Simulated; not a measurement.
**C: a relaxation**

Aim: relax the cell and atoms of C.

A COD entry behind a cell of this session may itself be a prediction, so a difference from it is no test against experiment.

Computed with an electronic-structure code (DFT PBE, scalar-relativistic, plane waves, PAW, unless a step's input says otherwise).

## Step 1: The starting structure

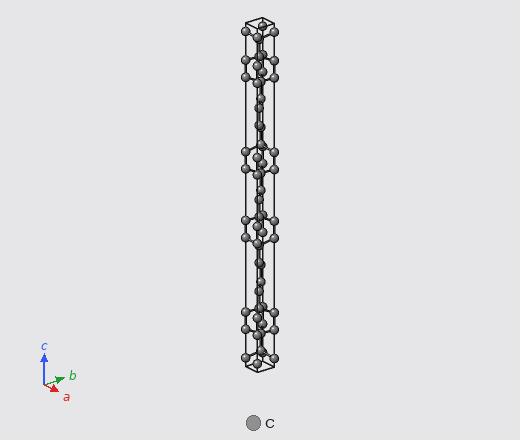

Start, viewed slightly off an axis; carbon grey. The cell drawn here is the conventional one.

Coordinates:

```
C
1.0
     1.26105    0.72807   10.29643
    -1.26105    0.72807   10.29643
     0.00000   -1.45614   10.29643
C
10
Direct
  0.02500 0.02500 0.02500
  0.97500 0.97500 0.97500
  0.10830 0.10830 0.10830
  0.89170 0.89170 0.89170
  0.15830 0.15830 0.15830
  0.84170 0.84170 0.84170
  0.37500 0.37500 0.37500
  0.62500 0.62500 0.62500
  0.42500 0.42500 0.42500
  0.57500 0.57500 0.57500
```

The structure comes from the Crystallography Open Database.

## Step 2: Quick check of gap, pressure and forces

input.yaml reads:

```yaml
crystal:
  lattice:
    - [1.2610515868, 0.7280684731, 10.29643]
    - [-1.2610515868, 0.7280684731, 10.29643]
    - [0.0, -1.4561369462, 10.29643]
  atoms:
    - { symbol: C, position: [0.025, 0.025, 0.025] }
    - { symbol: C, position: [0.975, 0.975, 0.975] }
    - { symbol: C, position: [0.1083, 0.1083, 0.1083] }
    - { symbol: C, position: [0.8917, 0.8917, 0.8917] }
    - { symbol: C, position: [0.1583, 0.1583, 0.1583] }
    - { symbol: C, position: [0.8417, 0.8417, 0.8417] }
    - { symbol: C, position: [0.375, 0.375, 0.375] }
    - { symbol: C, position: [0.625, 0.625, 0.625] }
    - { symbol: C, position: [0.425, 0.425, 0.425] }
    - { symbol: C, position: [0.575, 0.575, 0.575] }
basis:
  ecutwfc: 420
kpoints:
  mp_grid: { grid: [12, 12, 12] }
hamiltonian:
  xc: pbe
scf:
  occupations: { method: gaussian, width: 0.1 }
output:
  forces: true
  stress: true
  eigenvalues: true
```

On the command line:

```bash
$ dft run input.yaml --threads 2 --pin off --max-ram 5120MiB --backend cpu --events-out ev --progress --plain --runs-dir out
```

The program printed:

```text
Warning: RAYON_NUM_THREADS=2 ignored (pool sized by the plan → 2); use --threads N
basis.fft_grid_basis auto: the FFT boxes are laid along the combinations [[1, 0, -1], [0, 1, -1], [0, 0, 1]] of the cell's own vectors, 2.522, 2.522 and 10.399 Å long. The dense box has 18×18×72 points. Along the cell's own vectors, as sized, it would have 72×72×72, 16.00 times as many. Of the 12 symmetry operations that the crystal satisfies within crystal.symmetry.tolerance (time reversal apart; of a slab, those that keep its plane) the dense box along the cell's own vectors carries 12, and the one as laid loses 8 of those. basis.fft_grid_basis: typed keeps the cell's own vectors: state it where this run's energies or levels are differenced outside the engine with another run's, or held beside a run that keeps those vectors.
Engine: dft, aarch64-unknown-linux-gnu
Pseudopotentials: kind: paw
Pseudopotential: C, paw, valence charge 4, recommended cutoff 420 eV (normal), C.paw
Functional definition: PBE
  parameter kappa = 0.804
  parameter beta = 0.06672455060314922
  exchange = pbe_x(kappa = kappa, mu = beta*pi^2/3)
  correlation = pbe_c(beta = beta)
Crystal: 10 atoms, lattice volume = 56.721 Å³
Basis set: ecut = 420 eV, 1133 PW (Γ), FFT grids on a1−a3, a2−a3, a3, exchange–correlation on 36×36×144 points (8 copies of the dense FFT grid, shifted against one another)
Bands: 30, of which v1, the nominal top of the filled ones, is band 20 counted from 1 (19 counted from 0)
Symmetry: 12 space group operations
Space group: R-3m (ITA 166), of the structure as read, at distance tolerance 3.8e-5 Å
k-points: 189 of 1728
Non-local potential: C, projectors of the file, l = 0: 2, l = 1: 2, l = 2: 1
PAW form: soft (Blöchl's): semilocal exchange-correlation on the pseudo side does not see the compensation charge
PAW one-centre angular grid: C, 110 points (default); XC on 64 Gauss nodes
Initial density: superposition of atomic densities (neutral atoms: chi_scale 0, normalization atom), corrected by the library's trained network
Initial wavefunctions: pseudopotential atomic-orbital guess
Functional: x = pbe(κ = 0.804, μ = 0.2195149727645171), c = pbe(β = 0.06672455060314922)
SCF iter   1: F=—  HF=-2507.986532 eV  |F-HF|=—  |Δ(HF+E_count)|=         —  Δρ=3.19e-3  dr2=5.12e-3  ethr=1.77e-3  ⟨swp⟩=5.8  Hψ=27160  notcnv=0  defer=20
preconditioner: auto → none  [insulator: Δε(μ)=4.414 eV  Ē_g=17.033 eV  σ=0.100 eV  W_gap=1.00  n_scr=8 (ndim 8)  ℏωp=31.2 eV  f_vac=0.000  D(μ)=0.00/eV (n_scr^D=0)  ε∞_Penn≈4.4]
SCF iter   2: F=—  HF=-2507.985796 eV  |F-HF|=—  |Δ(HF+E_count)|=   7.35e-4  Δρ=1.39e-3  dr2=5.13e-4  ethr=1.28e-5  ⟨swp⟩=2.1  Hψ=10486  notcnv=0  defer=35
SCF iter   3: F=—  HF=-2507.985945 eV  |F-HF|=—  |Δ(HF+E_count)|=   1.49e-4  Δρ=4.69e-4  dr2=4.93e-5  ethr=1.28e-6  ⟨swp⟩=2.8  Hψ=8429  notcnv=0  defer=5
automatic band count: iteration 3 solves 29 bands in place of 30: the levels show a gap, and the empty bands left out lie too high to hold charge; the band table lists the bands solved (type scf.n_extra_bands for more)
SCF iter   4: F=—  HF=-2507.985995 eV  |F-HF|=—  |Δ(HF+E_count)|=   4.97e-5  Δρ=8.60e-5  dr2=1.08e-6  ethr=1.23e-7  ⟨swp⟩=2.5  Hψ=8175  notcnv=0  defer=5
iter 5 did not close the SCF: its close was put off for the readings that it lacked (scf_convergence_deferred on its scf_iter line)
SCF iter   5: F=-2507.985996 eV  HF=-2507.985996 eV  |F-HF|=5.00e-11  |Δ(HF+E_count)|=   1.50e-6  Δρ=9.22e-6  dr2=3.17e-8  ethr=2.69e-9  ⟨swp⟩=2.4  Hψ=8643  notcnv=0  defer=5
SCF iter   6: F=-2507.985996 eV  HF=-2507.985996 eV  |F-HF|=4.06e-10  |Δ(HF+E_count)|=   1.31e-8  Δρ=1.41e-6  dr2=6.75e-10  ethr=7.92e-11  ⟨swp⟩=5.6  Hψ=20701  notcnv=0
SCF 1 converged in 6 iterations: F = -2507.985996 eV  dr2 = 6.75e-10
SCF converged after 6 iterations
Free energy (F): -2507.985996 eV
Harris-Foulkes:  -2507.985996 eV  (|F-HF|=4.06e-10)
Internal energy: -2507.985996 eV  (E = F + TS)
E sigma→0 (E₀):  -2507.985996 eV
Fermi energy:    15.626966 eV
--- Per-component energies (eV) ---
  E_band       = 173.478745
  E_kinetic    = 922.644726
  E_local      = -613.899765  (includes V_loc(G=0)·N_el)
  E_nonlocal   = 266.673063
  E_hartree    = 134.754244
  E_xc         = -487.210218
  E_vxc        = -604.858766  (∫ρ·V_xc dr)
  E_paw        = -992.188339  (= ΣΔE_a)
  E_vpaw       = -66.588999  (= ΣTr[D̂ρ^β])
  E_aug_tail   = 0.000089  (compensation charges beyond the density's cutoff)
  E_ewald      = -1738.759795
  E_smearing   = -0.000000  (= −TS)
  E_closure    = -0.000000  (closes the sum)
  Σ components = -2507.985996   (vs F -2507.985996, Δ=0.00e0)
--- Forces (eV/Å), atoms counted from 1 ---
  atom   1  C      0.00000000    -0.00000000    -0.32977959
  atom   2  C      0.00000000     0.00000000     0.32977959
  atom   3  C      0.00000000    -0.00000000     0.35604972
  atom   4  C      0.00000000     0.00000000    -0.35604972
  atom   5  C      0.00000000     0.00000000     0.04255463
  atom   6  C      0.00000000    -0.00000000    -0.04255463
  atom   7  C      0.00000000     0.00000000    -0.32754109
  atom   8  C      0.00000000    -0.00000000     0.32754109
  atom   9  C      0.00000000     0.00000000     0.29736549
  atom  10  C      0.00000000    -0.00000000    -0.29736549
  max |Σ_I F_I| component: 5.55e-17 eV/Å
--- Stress (GPa, compression-positive) ---
       -1.131929       0.000000       0.000000
        0.000000      -1.131929      -0.000000
        0.000000      -0.000000       8.714772
  P = ⅓ Tr σ = 2.1503 GPa (21.503 kbar)
--- Band table (eV; the first three rows and the last of 189) ---
  k-point 0: bands = ["-8.1740", "-7.0946", "-7.0453", "-3.8975", "-3.8938", "1.8957", "1.9147", "8.4311", "8.4820", "10.5910", "10.5910", "10.6552", "10.6552", "11.9829", "11.9829", "12.1099", "12.1099", "13.2451", "13.4251", "13.4251", "18.6811", "18.6811", "19.1130", "20.1022", "20.1022", "20.6176", "20.6432", "20.6432", "21.1355"]
  k-point 1: bands = ["-8.0025", "-6.9660", "-6.8346", "-3.8440", "-3.6256", "1.8882", "2.2055", "8.3069", "8.6746", "9.6949", "9.8804", "10.2127", "10.3106", "11.0755", "11.4940", "11.6545", "11.8531", "12.6856", "12.9799", "13.1583", "18.8113", "19.0792", "19.4027", "19.9307", "20.5711", "20.6184", "21.0606", "21.0621", "21.6000"]
  k-point 2: bands = ["-7.4901", "-6.5170", "-6.2700", "-3.4704", "-3.0405", "2.1491", "2.7590", "7.6129", "7.9632", "8.1601", "8.8237", "9.2330", "9.3886", "9.5094", "10.0036", "10.9161", "10.9833", "11.1736", "12.3100", "12.4978", "18.6558", "19.2585", "19.9040", "20.0021", "20.6147", "21.3261", "21.7210", "22.0557", "22.1353"]
  k-point 188: bands = ["-7.9092", "-7.8844", "-5.7229", "-5.7030", "-2.3687", "-0.0787", "5.0264", "5.0777", "10.4280", "10.4280", "11.1094", "11.1094", "11.2732", "11.2732", "11.6144", "11.6498", "12.9424", "12.9424", "12.9883", "12.9883", "19.1652", "19.1652", "19.2986", "19.2986", "19.8210", "19.9652", "21.1323", "21.1323", "21.2341"]
```

It took 8.5 s on 2 threads of Arm Neoverse V1, shared host; peak memory 0.48 GiB.

From the probe: pressure 2.2 GPa, largest force 0.36 eV/Å, gap on this mesh 4.41 eV.

[end of part 1 of 3]
